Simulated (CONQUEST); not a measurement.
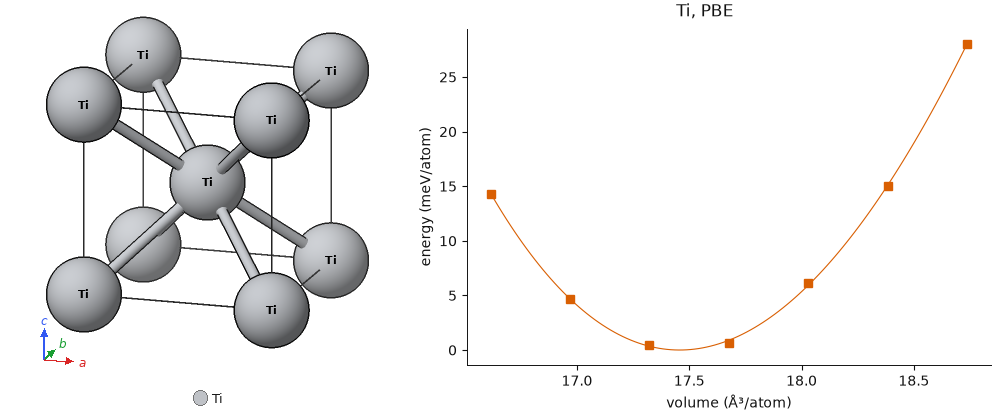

The picture above shows the energy against volume for Ti, space group Im-3m (No. 229). The conventional cell is drawn beside the plot.

Starting cell:
```
CELL_PARAMETERS angstrom
3.28200 0.00000 0.00000
0.00000 3.28200 0.00000
0.00000 0.00000 3.28200
ATOMIC_POSITIONS crystal
Ti 0.00000 0.00000 0.00000
Ti 0.50000 0.50000 0.50000
```

How it was computed, with CONQUEST 1.3: DFT in numerical atomic orbitals with pseudopotentials, no spin polarisation; energies at scaled volumes of the given cell, shape and fractions fixed, counted from the fit's minimum, third-order Birch-Murnaghan fit. Level: PBE.

| setting | value |
| --- | --- |
| k mesh | 8×8×8 |
| occupations | Fermi–Dirac |
| smearing width | 0.05 eV |
| potentials | PseudoDojo NC PBE |
| program settings | basis DZP, grid points 36,36,36 |

From this curve and the settings, what does the calculation give for the pressure at the same points?

The pressure falls from 5.74 GPa at volume 16.62 Å³/atom to −6.69 GPa at 18.74 Å³/atom, and changes sign near 17.48 Å³/atom.

| volume (Å³/atom) | pressure (GPa) |
| --- | --- |
| 16.62 | 5.74 |
| 16.97 | 3.09 |
| 17.32 | 1.12 |
| 17.68 | −1.38 |
| 18.03 | −3.30 |
| 18.38 | −4.98 |
| 18.74 | −6.69 |

Cost: the PBE equation of state behind this took 12 min on one thread of AMD EPYC 7B13 (Zen 3). The host was shared with other jobs.
